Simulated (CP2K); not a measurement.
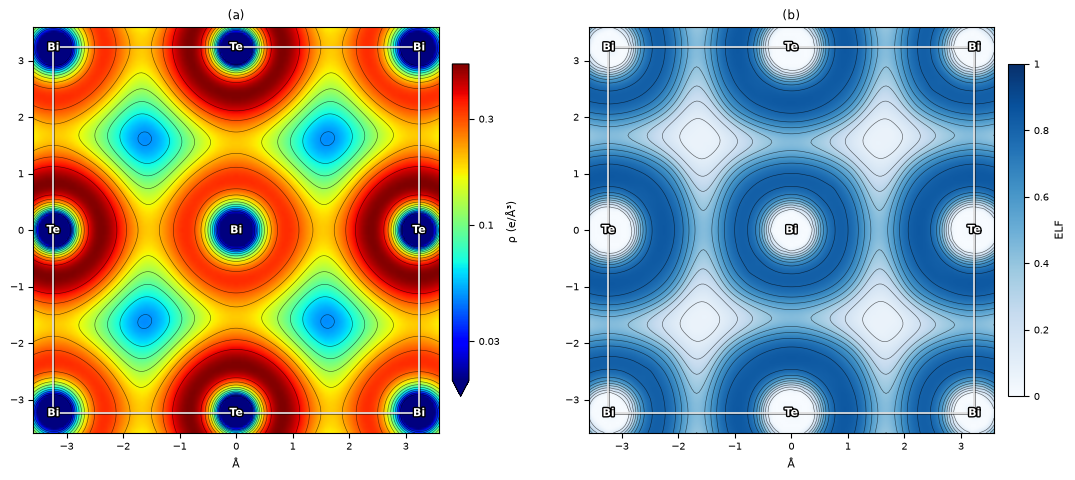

Figure. BiTe. (a) valence charge density (pseudo); (b) ELF on the (010) plane of the conventional cell.

Space group Fm-3m; computed pressure about 2 GPa in this cell.

Computed with Kohn-Sham DFT of a periodic cell, RPBE, GTH-PBE with UZH-TZVP basis in CP2K.

### What do the fields say about this system?

Atoms in the plane: Bi and Te. Bi–Te (3.23 Å): ρ at the midpoint is about 0.2 e/Å³; the ELF is about 0.45 at the midpoint. Between the atoms the lowest density in this plane is 0.05 e/Å³.

Run time: the RPBE single point behind this (2 atoms in its input) took 16 s of wall time on one thread of Arm Neoverse V2. The host was shared with other jobs, which can slow a run.
